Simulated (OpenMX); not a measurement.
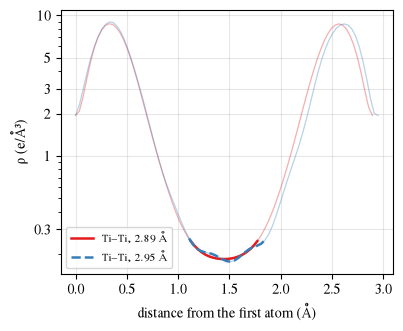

Ti. Valence pseudo-density along straight lines between neighbouring atoms. Thin, pale parts lie inside the atomic spheres.

Space group P6₃/mmc; spin-polarised.

These are results of OpenMX 3.8.5, Kohn-Sham DFT of a periodic cell, PBE with D3(BJ), OpenMX 2013 PBE set, not measurements.

The density is the valence pseudo-density of a pseudopotential calculation; it isn't the true density close to the nuclei.

```
Ti
1.0
     2.95000    0.00000    0.00000
    -1.47500    2.55477    0.00000
     0.00000    0.00000    4.68000
Ti
2
Direct
  0.66667 0.33333 0.75000
  0.33333 0.66667 0.25000
```

> Compare the contacts.

Ti–Ti (2.89 Å): ρ at the midpoint is about 0.18 e/Å³.
Ti–Ti (2.95 Å): the density is about 0.18 e/Å³ at the midpoint.

The PBE+D3(BJ) band structure behind this (2 atoms in its input) took 1.8 min (wall time) on one thread of Arm Neoverse V2. The host was shared, so the time is rough.
